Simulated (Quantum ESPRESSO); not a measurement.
# Lattice vibrations of Ba along high-symmetry lines

Ba in the cubic space group Im3̄m, a = 4.768 Å. The phonons were computed with LDA in Quantum ESPRESSO by density-functional perturbation theory on 4 × 4 × 4 wavevectors (a plane-wave cutoff of 599 eV and 12 × 12 × 12 k-points).

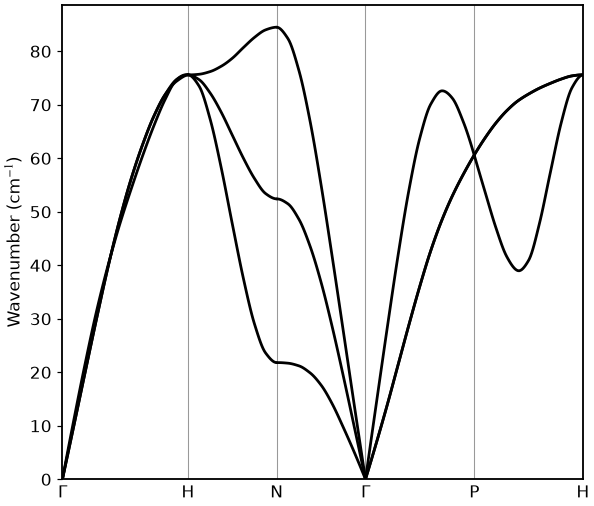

One atom in the primitive cell leaves just the three acoustic branches. On the lines shown the spectrum ends at 84.5 cm⁻¹, at N. Along Γ–P, for example, the two lowest branches coincide: they are the transverse acoustic pair, which reaches 60.6 cm⁻¹ at P.

```
point  frequencies (cm⁻¹)
    Γ            0.0 (3×)
    H           75.6 (3×)
    N    21.8, 52.4, 84.5
    P           60.6 (3×)
```

Measured cost of this study's runs, whether or not they are used above (LDA, Ba, 1 atom, cutoff 598.7 eV), all on 8 MPI ranks of Arm Neoverse N1, shared host:

| program | run | k-mesh | q-mesh | wall time |
| --- | --- | --- | --- | --- |
| Quantum ESPRESSO's pw.x | SCF | 12×12×12 | – | 13 s |
| Quantum ESPRESSO's ph.x | phonons by linear response | 12×12×12 | 4×4×4 | 27 min |
| Quantum ESPRESSO's epw.x | Wannier functions and couplings on the coarse meshes | 8×8×8 | 4×4×4 | 21 min |

Each time is that of one step. Some steps read the files of earlier runs, which need not all be listed here.

[This study's Quantum ESPRESSO runs used version 7.5.]
